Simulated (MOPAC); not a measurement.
# MNDOD run of C5H12O (tert-butyl methyl ether)

Aim: the adiabatic ionisation energy of C5H12O (tert-butyl methyl ether) at MNDOD, from 2 runs. 

The calculation is run with MOPAC 23.2.5.

5 further runs of the same task are left out: 5 set aside as unsound or not needed.

**The experiment to reproduce.**

From CRC Handbook of Chemistry and Physics, for the gas at 298.15 K: heat of formation -67.8 kcal/mol.

How close the calculation comes is told below.

### 1 The structure to begin with

The species is C5H12O (18 atoms), meant as a singlet with charge 0. SMILES: `COC(C)(C)C`. All atoms were displaced at random from a relaxed shape. The run starts from this shape.

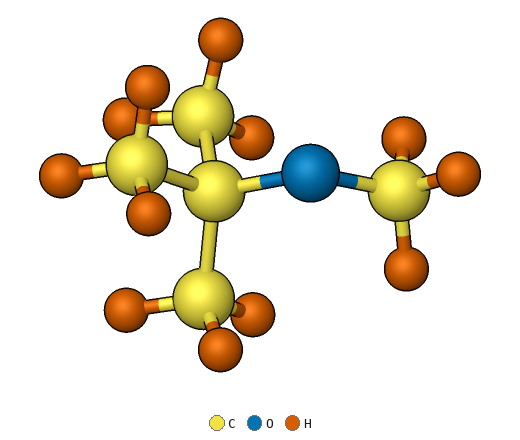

The structure, seen from a chosen angle (carbon yellow, oxygen blue, hydrogen orange).

### 2 A geometry optimisation at MNDOD

The input, job.mop:

```
MNDOD GRADIENTS EF PRECISE CYCLES=300 DISP GNORM=0.01 AUX(PRECISION=9) THREADS=1
C5H12O

C      1.121241 +1    -0.953975 +1     1.552652 +1
O      0.944027 +1     0.228700 +1     0.837470 +1
C     -0.092026 +1     0.299540 +1    -0.179935 +1
C      0.273676 +1    -0.690022 +1    -1.312027 +1
C      0.008233 +1     1.714842 +1    -0.728265 +1
C     -1.466079 +1     0.000728 +1     0.381248 +1
H      1.905544 +1    -0.756873 +1     2.242394 +1
H      1.441555 +1    -1.769646 +1     0.868656 +1
H      0.222708 +1    -1.267718 +1     2.105128 +1
H      1.299389 +1    -0.590607 +1    -1.629447 +1
H      0.100383 +1    -1.743492 +1    -0.999143 +1
H     -0.395534 +1    -0.506844 +1    -2.160532 +1
H      1.020366 +1     1.911281 +1    -1.100982 +1
H     -0.730959 +1     1.866585 +1    -1.504686 +1
H     -0.163417 +1     2.429878 +1     0.097017 +1
H     -2.200474 +1     0.227880 +1    -0.384906 +1
H     -1.644350 +1     0.638823 +1     1.248698 +1
H     -1.568740 +1    -1.034853 +1     0.663806 +1
```

The run is started by

```sh
$ mopac job.mop
```

job.out:

```text
MOPAC v23.2.5
MNDOD CALCULATION RESULTS

 *  MNDOD      - The MNDOD Hamiltonian to be used
 *  PRECISE    - TIGHTER CRITERIA TO BE USED
 *  EF         - USE EF ROUTINE FOR MINIMUM SEARCH
 *  THREADS=1  - MULTI-THREADING NOT USED
 *  CYCLES=    - DO A MAXIMUM OF 300 STEPS
 *  GNORM      - EXIT WHEN GRADIENT NORM DROPS BELOW 0.010
 *  AUX        - OUTPUT AUXILIARY INFORMATION
 *  GRADIENTS  - ALL GRADIENTS TO BE PRINTED
 *  DISP       - PRINT DISPERSION AND HYDROGEN BOND ENERGIES
MNDOD GRADIENTS EF PRECISE CYCLES=300 DISP GNORM=0.01 AUX(PRECISION=9) THREADS=1
 C5H12O

   ATOM   CHEMICAL          X               Y               Z
  NUMBER   SYMBOL      (ANGSTROMS)     (ANGSTROMS)     (ANGSTROMS)

     1       C          1.12124100  *  -0.95397500  *   1.55265200  *
     2       O          0.94402700  *   0.22870000  *   0.83747000  *
     3       C         -0.09202600  *   0.29954000  *  -0.17993500  *
     4       C          0.27367600  *  -0.69002200  *  -1.31202700  *
     5       C          0.00823300  *   1.71484200  *  -0.72826500  *
     6       C         -1.46607900  *   0.00072800  *   0.38124800  *
[... 10 lines of this table left out ...]
    17       H         -1.64435000  *   0.63882300  *   1.24869800  *
    18       H         -1.56874000  *  -1.03485300  *   0.66380600  *

          CARTESIAN COORDINATES

    NO.       ATOM           X           Y           Z

     1         C          1.1212     -0.9540      1.5527
     2         O          0.9440      0.2287      0.8375
     3         C         -0.0920      0.2995     -0.1799
     4         C          0.2737     -0.6900     -1.3120
     5         C          0.0082      1.7148     -0.7283
     6         C         -1.4661      0.0007      0.3812
[... 10 lines of this table left out ...]
    17         H         -1.6444      0.6388      1.2487
    18         H         -1.5687     -1.0349      0.6638

           Empirical Formula: C5 H12 O  =    18 atoms

      MOLECULAR POINT GROUP   :   C1

      RHF CALCULATION, NO. OF DOUBLY OCCUPIED LEVELS = 19

          Geometry optimization using EF

          DIAGONAL MATRIX USED AS START HESSIAN

 CYCLE:     1 TIME:   0.008 TIME LEFT:  2.00D  GRAD.:   132.179 HEAT: -45.31372
 CYCLE:     2 TIME:   0.008 TIME LEFT:  2.00D  GRAD.:    74.049 HEAT: -49.97298
 CYCLE:     3 TIME:   0.004 TIME LEFT:  2.00D  GRAD.:    78.840 HEAT: -50.76208
 CYCLE:     4 TIME:   0.008 TIME LEFT:  2.00D  GRAD.:    43.651 HEAT: -52.37151
 CYCLE:     5 TIME:   0.012 TIME LEFT:  2.00D  GRAD.:    27.628 HEAT: -52.97895
 CYCLE:     6 TIME:   0.004 TIME LEFT:  2.00D  GRAD.:    32.245 HEAT: -53.34871
 CYCLE:     7 TIME:   0.004 TIME LEFT:  2.00D  GRAD.:    47.118 HEAT: -53.36714
 CYCLE:     8 TIME:   0.004 TIME LEFT:  2.00D  GRAD.:    37.596 HEAT: -53.62766
 CYCLE:     9 TIME:   0.008 TIME LEFT:  2.00D  GRAD.:    18.285 HEAT: -54.00638
 CYCLE:    10 TIME:   0.008 TIME LEFT:  2.00D  GRAD.:    10.971 HEAT: -54.12873
 CYCLE:    11 TIME:   0.008 TIME LEFT:  2.00D  GRAD.:     9.523 HEAT: -54.17491
 CYCLE:    12 TIME:   0.004 TIME LEFT:  2.00D  GRAD.:     8.369 HEAT: -54.24063
 CYCLE:    13 TIME:   0.008 TIME LEFT:  2.00D  GRAD.:    13.410 HEAT: -54.29210
 CYCLE:    14 TIME:   0.008 TIME LEFT:  2.00D  GRAD.:    12.825 HEAT: -54.33545
 CYCLE:    15 TIME:   0.004 TIME LEFT:  2.00D  GRAD.:    16.675 HEAT: -54.34747
 CYCLE:    16 TIME:   0.004 TIME LEFT:  2.00D  GRAD.:    14.324 HEAT: -54.38740
 CYCLE:    17 TIME:   0.004 TIME LEFT:  2.00D  GRAD.:    10.932 HEAT: -54.42480
 CYCLE:    18 TIME:   0.004 TIME LEFT:  2.00D  GRAD.:     9.292 HEAT: -54.45068
 CYCLE:    19 TIME:   0.004 TIME LEFT:  2.00D  GRAD.:     8.007 HEAT: -54.47517
 CYCLE:    20 TIME:   0.008 TIME LEFT:  2.00D  GRAD.:     4.279 HEAT: -54.49835
 CYCLE:    21 TIME:   0.004 TIME LEFT:  2.00D  GRAD.:     4.561 HEAT: -54.51053
 CYCLE:    22 TIME:   0.004 TIME LEFT:  2.00D  GRAD.:     4.879 HEAT: -54.52014
 CYCLE:    23 TIME:   0.004 TIME LEFT:  2.00D  GRAD.:     3.488 HEAT: -54.52979
 CYCLE:    24 TIME:   0.004 TIME LEFT:  2.00D  GRAD.:     1.736 HEAT: -54.53560
 CYCLE:    25 TIME:   0.004 TIME LEFT:  2.00D  GRAD.:     2.287 HEAT: -54.54003
 CYCLE:    26 TIME:   0.004 TIME LEFT:  2.00D  GRAD.:     2.167 HEAT: -54.54500
 CYCLE:    27 TIME:   0.004 TIME LEFT:  2.00D  GRAD.:     1.813 HEAT: -54.54887
 CYCLE:    28 TIME:   0.004 TIME LEFT:  2.00D  GRAD.:     1.421 HEAT: -54.55127
 CYCLE:    29 TIME:   0.004 TIME LEFT:  2.00D  GRAD.:     1.682 HEAT: -54.55387
 CYCLE:    30 TIME:   0.008 TIME LEFT:  2.00D  GRAD.:     1.267 HEAT: -54.55672
 CYCLE:    31 TIME:   0.004 TIME LEFT:  2.00D  GRAD.:     0.676 HEAT: -54.55808
 CYCLE:    32 TIME:   0.004 TIME LEFT:  2.00D  GRAD.:     0.705 HEAT: -54.55870
 CYCLE:    33 TIME:   0.004 TIME LEFT:  2.00D  GRAD.:     0.659 HEAT: -54.55924
 CYCLE:    34 TIME:   0.004 TIME LEFT:  2.00D  GRAD.:     0.430 HEAT: -54.55962
 CYCLE:    35 TIME:   0.004 TIME LEFT:  2.00D  GRAD.:     0.381 HEAT: -54.55997
 CYCLE:    36 TIME:   0.008 TIME LEFT:  2.00D  GRAD.:     0.517 HEAT: -54.56035
 CYCLE:    37 TIME:   0.004 TIME LEFT:  2.00D  GRAD.:     0.595 HEAT: -54.56089
 CYCLE:    38 TIME:   0.004 TIME LEFT:  2.00D  GRAD.:     0.433 HEAT: -54.56140
 CYCLE:    39 TIME:   0.004 TIME LEFT:  2.00D  GRAD.:     0.301 HEAT: -54.56164
 CYCLE:    40 TIME:   0.004 TIME LEFT:  2.00D  GRAD.:     0.332 HEAT: -54.56197
 CYCLE:    41 TIME:   0.004 TIME LEFT:  2.00D  GRAD.:     0.351 HEAT: -54.56212
 CYCLE:    42 TIME:   0.004 TIME LEFT:  2.00D  GRAD.:     0.391 HEAT: -54.56250
 CYCLE:    43 TIME:   0.008 TIME LEFT:  2.00D  GRAD.:     0.346 HEAT: -54.56270
 CYCLE:    44 TIME:   0.004 TIME LEFT:  2.00D  GRAD.:     0.381 HEAT: -54.56318
 CYCLE:    45 TIME:   0.004 TIME LEFT:  2.00D  GRAD.:     0.202 HEAT: -54.56329
 CYCLE:    46 TIME:   0.004 TIME LEFT:  2.00D  GRAD.:     0.114 HEAT: -54.56335
 CYCLE:    47 TIME:   0.004 TIME LEFT:  2.00D  GRAD.:     0.099 HEAT: -54.56337
 CYCLE:    48 TIME:   0.004 TIME LEFT:  2.00D  GRAD.:     0.106 HEAT: -54.56339
 CYCLE:    49 TIME:   0.004 TIME LEFT:  2.00D  GRAD.:     0.087 HEAT: -54.56341
 CYCLE:    50 TIME:   0.004 TIME LEFT:  2.00D  GRAD.:     0.112 HEAT: -54.56345
 CYCLE:    51 TIME:   0.004 TIME LEFT:  2.00D  GRAD.:     0.102 HEAT: -54.56348
 CYCLE:    52 TIME:   0.004 TIME LEFT:  2.00D  GRAD.:     0.149 HEAT: -54.56355
 CYCLE:    53 TIME:   0.008 TIME LEFT:  2.00D  GRAD.:     0.109 HEAT: -54.56362
 CYCLE:    54 TIME:   0.004 TIME LEFT:  2.00D  GRAD.:     0.093 HEAT: -54.56366
 CYCLE:    55 TIME:   0.004 TIME LEFT:  2.00D  GRAD.:     0.079 HEAT: -54.56368
 CYCLE:    56 TIME:   0.004 TIME LEFT:  2.00D  GRAD.:     0.069 HEAT: -54.56370
 CYCLE:    57 TIME:   0.004 TIME LEFT:  2.00D  GRAD.:     0.050 HEAT: -54.56371
 CYCLE:    58 TIME:   0.004 TIME LEFT:  2.00D  GRAD.:     0.044 HEAT: -54.56371
 CYCLE:    59 TIME:   0.004 TIME LEFT:  2.00D  GRAD.:     0.024 HEAT: -54.56372
 CYCLE:    60 TIME:   0.004 TIME LEFT:  2.00D  GRAD.:     0.020 HEAT: -54.56372
 CYCLE:    61 TIME:   0.004 TIME LEFT:  2.00D  GRAD.:     0.017 HEAT: -54.56372
 CYCLE:    62 TIME:   0.004 TIME LEFT:  2.00D  GRAD.:     0.016 HEAT: -54.56372
 CYCLE:    63 TIME:   0.004 TIME LEFT:  2.00D  GRAD.:     0.044 HEAT: -54.56372
 CYCLE:    64 TIME:   0.004 TIME LEFT:  2.00D  GRAD.:     0.023 HEAT: -54.56373
 CYCLE:    65 TIME:   0.004 TIME LEFT:  2.00D  GRAD.:     0.020 HEAT: -54.56373
 CYCLE:    66 TIME:   0.004 TIME LEFT:  2.00D  GRAD.:     0.018 HEAT: -54.56373
 CYCLE:    67 TIME:   0.004 TIME LEFT:  2.00D  GRAD.:     0.017 HEAT: -54.56373
 CYCLE:    68 TIME:   0.004 TIME LEFT:  2.00D  GRAD.:     0.074 HEAT: -54.56372
 CYCLE:    69 TIME:   0.008 TIME LEFT:  2.00D  GRAD.:     0.023 HEAT: -54.56374
 CYCLE:    70 TIME:   0.004 TIME LEFT:  2.00D  GRAD.:     0.030 HEAT: -54.56374
 CYCLE:    71 TIME:   0.000 TIME LEFT:  2.00D  GRAD.:     0.020 HEAT: -54.56374
 CYCLE:    72 TIME:   0.004 TIME LEFT:  2.00D  GRAD.:     0.013 HEAT: -54.56374
 CYCLE:    73 TIME:   0.004 TIME LEFT:  2.00D  GRAD.:     0.013 HEAT: -54.56374
 CYCLE:    74 TIME:   0.008 TIME LEFT:  2.00D  GRAD.:     0.006 HEAT: -54.56374

     GRADIENT =  0.00631 IS LESS THAN CUTOFF =  0.01000

 -------------------------------------------------------------------------------
 MNDOD GRADIENTS EF PRECISE CYCLES=300 DISP GNORM=0.01 AUX(PRECISION=9) THREADS=1
 C5H12O

     GEOMETRY OPTIMISED USING EIGENVECTOR FOLLOWING (EF).
     SCF FIELD WAS ACHIEVED

                              MNDOD CALCULATION

          FINAL HEAT OF FORMATION =        -54.56374 KCAL/MOL =    -228.29469 KJ/MOL

          TOTAL ENERGY            =     -26113.33230 KCAL/MOL = ELECTRONIC ENERGY + CORE-CORE REPULSION
          ENERGY OF ATOMS         =      26058.76856 KCAL/MOL
                              SUM =        -54.56374 KCAL/MOL
          DISPERSION ENERGY       =          0.00000 KCAL/MOL
                              SUM =        -54.56374 KCAL/MOL = FINAL HEAT OF FORMATION

          TOTAL ENERGY            =      -1132.35906 EV
          ELECTRONIC ENERGY       =      -4813.57307 EV
          CORE-CORE REPULSION     =       3681.21401 EV
          COSMO AREA              =        141.80 SQUARE ANGSTROMS
          COSMO VOLUME            =        138.10 CUBIC ANGSTROMS

          GRADIENT NORM           =          0.00631          =       0.00149 PER ATOM
          IONIZATION POTENTIAL    =         10.794023 EV
          HOMO LUMO ENERGIES (EV) =        -10.794  3.123
          NO. OF FILLED LEVELS    =         19
          MOLECULAR WEIGHT        =         88.1492         POINT GROUP:  Cs

          MOLECULAR DIMENSIONS (Angstroms)

            Atom       Atom       Distance
            H    14    H     7     5.34597
            H    17    H    10     4.41417
            H    11    H    15     3.59647

          SCF CALCULATIONS        =         82

          WALL-CLOCK TIME         =      0.363 SECONDS
          COMPUTATION TIME        =      0.363 SECONDS

       FINAL  POINT  AND  DERIVATIVES

   PARAMETER     ATOM    TYPE            VALUE        GRADIENT
      1          1  C    CARTESIAN X     1.170966      0.000834  KCAL/ANGSTROM
      2          1  C    CARTESIAN Y    -0.944455      0.000215  KCAL/ANGSTROM
      3          1  C    CARTESIAN Z     1.597925     -0.001325  KCAL/ANGSTROM
      4          2  O    CARTESIAN X     0.912924     -0.001430  KCAL/ANGSTROM
      5          2  O    CARTESIAN Y     0.192926     -0.000050  KCAL/ANGSTROM
      6          2  O    CARTESIAN Z     0.834177      0.001477  KCAL/ANGSTROM
      7          3  C    CARTESIAN X    -0.064959      0.001436  KCAL/ANGSTROM
      8          3  C    CARTESIAN Y     0.269048      0.000141  KCAL/ANGSTROM
      9          3  C    CARTESIAN Z    -0.185605     -0.001624  KCAL/ANGSTROM
     10          4  C    CARTESIAN X     0.246527     -0.000005  KCAL/ANGSTROM
     11          4  C    CARTESIAN Y    -0.710791      0.000797  KCAL/ANGSTROM
     12          4  C    CARTESIAN Z    -1.363986     -0.000653  KCAL/ANGSTROM
     13          5  C    CARTESIAN X     0.034816      0.000403  KCAL/ANGSTROM
     14          5  C    CARTESIAN Y     1.747673      0.000817  KCAL/ANGSTROM
     15          5  C    CARTESIAN Z    -0.699443     -0.000070  KCAL/ANGSTROM
     16          6  C    CARTESIAN X    -1.505707     -0.000286  KCAL/ANGSTROM
     17          6  C    CARTESIAN Y     0.008027      0.000162  KCAL/ANGSTROM
     18          6  C    CARTESIAN Z     0.363245      0.000200  KCAL/ANGSTROM
     19          7  H    CARTESIAN X     2.008484      0.000083  KCAL/ANGSTROM
     20          7  H    CARTESIAN Y    -0.680734      0.000310  KCAL/ANGSTROM
     21          7  H    CARTESIAN Z     2.288572     -0.000478  KCAL/ANGSTROM
     22          8  H    CARTESIAN X     1.494354     -0.002165  KCAL/ANGSTROM
     23          8  H    CARTESIAN Y    -1.824817     -0.000094  KCAL/ANGSTROM
     24          8  H    CARTESIAN Z     0.990548      0.000088  KCAL/ANGSTROM
     25          9  H    CARTESIAN X     0.301484      0.001538  KCAL/ANGSTROM
     26          9  H    CARTESIAN Y    -1.263903      0.000957  KCAL/ANGSTROM
     27          9  H    CARTESIAN Z     2.223131     -0.000128  KCAL/ANGSTROM
     28         10  H    CARTESIAN X     1.290114      0.000036  KCAL/ANGSTROM
     29         10  H    CARTESIAN Y    -0.605062     -0.000731  KCAL/ANGSTROM
     30         10  H    CARTESIAN Z    -1.722458      0.000443  KCAL/ANGSTROM
     31         11  H    CARTESIAN X     0.097379     -0.001526  KCAL/ANGSTROM
     32         11  H    CARTESIAN Y    -1.771963      0.000623  KCAL/ANGSTROM
     33         11  H    CARTESIAN Z    -1.079962      0.000227  KCAL/ANGSTROM
     34         12  H    CARTESIAN X    -0.422942      0.001960  KCAL/ANGSTROM
     35         12  H    CARTESIAN Y    -0.510461     -0.001096  KCAL/ANGSTROM
     36         12  H    CARTESIAN Z    -2.224962     -0.001015  KCAL/ANGSTROM
     37         13  H    CARTESIAN X     1.043157     -0.000445  KCAL/ANGSTROM
     38         13  H    CARTESIAN Y     1.976369      0.000191  KCAL/ANGSTROM
     39         13  H    CARTESIAN Z    -1.098907      0.000028  KCAL/ANGSTROM
     40         14  H    CARTESIAN X    -0.695566      0.001044  KCAL/ANGSTROM
     41         14  H    CARTESIAN Y     1.927955      0.000121  KCAL/ANGSTROM
     42         14  H    CARTESIAN Z    -1.514354      0.000746  KCAL/ANGSTROM
     43         15  H    CARTESIAN X    -0.178449     -0.000302  KCAL/ANGSTROM
     44         15  H    CARTESIAN Y     2.477680     -0.001373  KCAL/ANGSTROM
     45         15  H    CARTESIAN Z     0.106943      0.000903  KCAL/ANGSTROM
     46         16  H    CARTESIAN X    -2.265544     -0.000749  KCAL/ANGSTROM
     47         16  H    CARTESIAN Y     0.242597     -0.001483  KCAL/ANGSTROM
     48         16  H    CARTESIAN Z    -0.409566      0.000189  KCAL/ANGSTROM
     49         17  H    CARTESIAN X    -1.728708     -0.000533  KCAL/ANGSTROM
     50         17  H    CARTESIAN Y     0.635035      0.000177  KCAL/ANGSTROM
     51         17  H    CARTESIAN Z     1.249762      0.000496  KCAL/ANGSTROM
     52         18  H    CARTESIAN X    -1.659709      0.000109  KCAL/ANGSTROM
     53         18  H    CARTESIAN Y    -1.050189      0.000318  KCAL/ANGSTROM
     54         18  H    CARTESIAN Z     0.655680      0.000497  KCAL/ANGSTROM

   ATOM   CHEMICAL          X               Y               Z
  NUMBER   SYMBOL      (ANGSTROMS)     (ANGSTROMS)     (ANGSTROMS)

     1       C          1.17096609  *  -0.94445502  *   1.59792492  *
     2       O          0.91292385  *   0.19292585  *   0.83417696  *
     3       C         -0.06495934  *   0.26904827  *  -0.18560464  *
     4       C          0.24652725  *  -0.71079053  *  -1.36398561  *
     5       C          0.03481564  *   1.74767264  *  -0.69944349  *
     6       C         -1.50570706  *   0.00802682  *   0.36324518  *
[... 10 lines of this table left out ...]
    17       H         -1.72870758  *   0.63503492  *   1.24976193  *
    18       H         -1.65970871  *  -1.05018867  *   0.65567975  *

                             CARTESIAN COORDINATES

   1    C        1.170966093    -0.944455018     1.597924925
   2    O        0.912923855     0.192925848     0.834176957
   3    C       -0.064959345     0.269048266    -0.185604640
   4    C        0.246527252    -0.710790526    -1.363985613
   5    C        0.034815643     1.747672643    -0.699443494
   6    C       -1.505707059     0.008026823     0.363245183
[... 10 lines of this table left out ...]
  17    H       -1.728707580     0.635034917     1.249761931
  18    H       -1.659708708    -1.050188669     0.655679747

           Empirical Formula: C5 H12 O  =    18 atoms

      MOLECULAR POINT GROUP   :   Cs

                  EIGENVALUES
 -43.63638 -36.13710 -29.49716 -29.43051 -27.77583 -21.03976 -17.32124 -16.02967
 -16.01488 -14.66770 -14.48156 -14.12302 -13.76747 -13.57389 -13.40858 -12.77851
 -12.71969 -11.66126 -10.79402   3.12253   3.41027   3.50055   3.99249   4.00030
   4.08193   4.08720   4.24511   4.37573   4.39635   4.52056   4.73041   5.09528
   5.49090   5.59542   5.71256   6.98687

              NET ATOMIC CHARGES AND DIPOLE CONTRIBUTIONS

  ATOM NO.   TYPE          CHARGE      No. of ELECS.   s-Pop       p-Pop
    1          C           0.222001        3.7780     1.22001     2.55799
    2          O          -0.353113        6.3531     1.81774     4.53537
    3          C           0.087113        3.9129     1.23119     2.68170
    4          C           0.014730        3.9853     1.22887     2.75640
    5          C           0.049652        3.9503     1.22595     2.72440
    6          C           0.014483        3.9855     1.22886     2.75666
[... 10 lines of this table left out ...]
   17          H           0.007788        0.9922     0.99221
   18          H          -0.004024        1.0040     1.00402
 DIPOLE           X         Y         Z       TOTAL
 POINT-CHG.    -0.489    -0.391    -0.321     0.703
 HYBRID        -0.280    -0.466    -0.077     0.549
 SUM           -0.768    -0.857    -0.397     1.218

          ATOMIC ORBITAL ELECTRON POPULATIONS

     Atom    s        px        py        pz
    1  C   1.22001   0.90049   0.80010   0.85739
    2  O   1.81774   1.59699   1.44417   1.49421
    3  C   1.23119   0.86072   0.96610   0.85488
    4  C   1.22887   0.92920   0.91234   0.91487
    5  C   1.22595   0.92179   0.88866   0.91395
    6  C   1.22886   0.90883   0.92184   0.92599
    7  H   0.99038
    8  H   1.02740
    9  H   1.02755
   10  H   0.99207
   11  H   1.00413
   12  H   0.99955
   13  H   0.99434
   14  H   1.00939
   15  H   0.99454
   16  H   0.99928
   17  H   0.99221
   18  H   1.00402

 *                    *
 * JOB ENDED NORMALLY *
 *                    *

 TOTAL JOB TIME:             0.37 SECONDS

 == MOPAC DONE ==
```

It took 0.38 s on 1 thread of Arm Neoverse N1, shared host.

The path in brief:

| step | energy from the first frame kept (eV) | largest force (eV/Å) |
| --- | --- | --- |
| 0 | 0.0000 | 3.2202 |
| 3 | -0.3061 | 0.9990 |
| 6 | -0.3492 | 0.9589 |
| 9 | -0.3823 | 0.2049 |
| 12 | -0.3893 | 0.3206 |
| 15 | -0.3935 | 0.3203 |
| 18 | -0.3973 | 0.1764 |
| 21 | -0.3992 | 0.1156 |
| 24 | -0.4001 | 0.0340 |
| 27 | -0.4006 | 0.0289 |
| 30 | -0.4009 | 0.0125 |
| 33 | -0.4009 | 0.0074 |
| 36 | -0.4010 | 0.0136 |
| 39 | -0.4010 | 0.0065 |
| 42 | -0.4011 | 0.0069 |
| 45 | -0.4011 | 0.0024 |
| 48 | -0.4011 | 0.0016 |
| 51 | -0.4011 | 0.0033 |
| 54 | -0.4011 | 0.0013 |
| 57 | -0.4011 | 0.0008 |
| 60 | -0.4011 | 0.0005 |
| 63 | -0.4011 | 0.0005 |
| 66 | -0.4011 | 0.0003 |
| 69 | -0.4011 | 0.0007 |
| 72 | -0.4011 | 0.0003 |
| 73 | -0.4011 | 0.0001 |

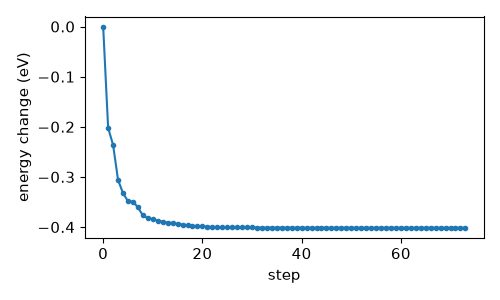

Energy along the run.

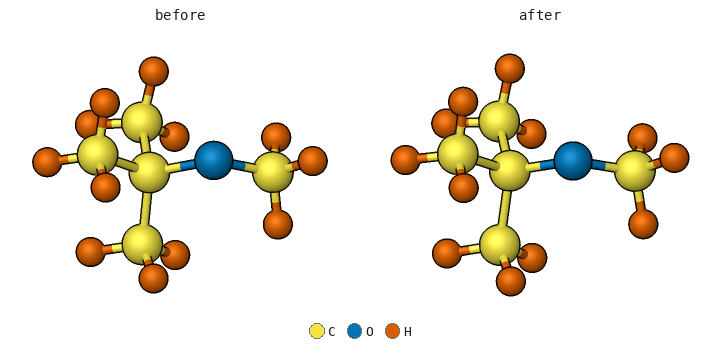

Before and after, at one scale.

After the run. Some bond lengths: C1–O2 1.394 Å, O2–C3 1.415 Å, C3–C4 1.564 Å, C3–C5 1.569 Å, C3–C6 1.564 Å, C1–H7 1.117 Å, C1–H8 1.117 Å, C1–H9 1.118 Å, C4–H10 1.108 Å, C4–H11 1.109 Å, C4–H12 1.109 Å, C5–H13 1.108 Å, C5–H14 1.109 Å, C5–H15 1.108 Å, C6–H16 1.109 Å, C6–H17 1.109 Å. Some angles: C1–O2–C3 124.5°, O2–C3–C4 111.8°, O2–C3–C5 104.1°, O2–C3–C6 112.0°, C4–C3–C5 109.3°, C4–C3–C6 110.1°, C5–C3–C6 109.3°, O2–C1–H7 106.6°, O2–C1–H8 113.5°, O2–C1–H9 113.3°.

[end of part 1 of 2]
